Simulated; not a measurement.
# Density of states and valence spectrum of TiS₂

TiS₂, trigonal, space group P3̄m1 (No. 164), with a = 3.421 Å and c = 20.183 Å. An LDA calculation by the program (a plane-wave cutoff of 420 eV and 12 × 12 × 2 k-points); the density of states was taken on 18 × 18 × 4 k-points. Each shell's density of states is weighted with its atomic cross section and broadened (Gaussian of 0.3 eV, Lorentzian of 0.2 eV growing by 0.05 eV per eV of depth).

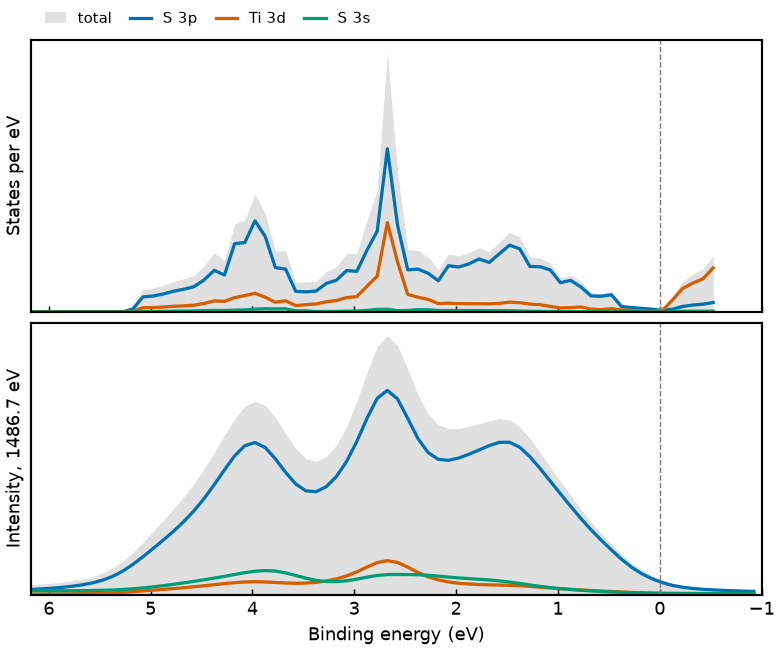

Of the filled states in the plot 21 % are Ti 3d, but they give 8 % of the intensity that these states yield at 1486.7 eV, since their cross section per electron is small. In the plot the spectrum peaks at 1.6 eV (S 3p, 86 %), 2.7 eV (S 3p, 78 %) and 4.0 eV (S 3p, 78 %). Another strong line lies outside the plot: S 3s at 11.9 eV.

Measured spectra hold satellites and a background too, and their peaks are shifted by self-energy effects. Counted by oxidation states this would be a semiconductor: LDA makes gaps too small and may have closed this one.

Measured cost: 24 s on 4 threads of Intel Xeon Platinum 8488C (Sapphire Rapids), shared host (SCF, bands and DOS, LDA, TiS2, 9 atoms, k-mesh 12×12×2, cutoff 420 eV, dense mesh 18×18×4).
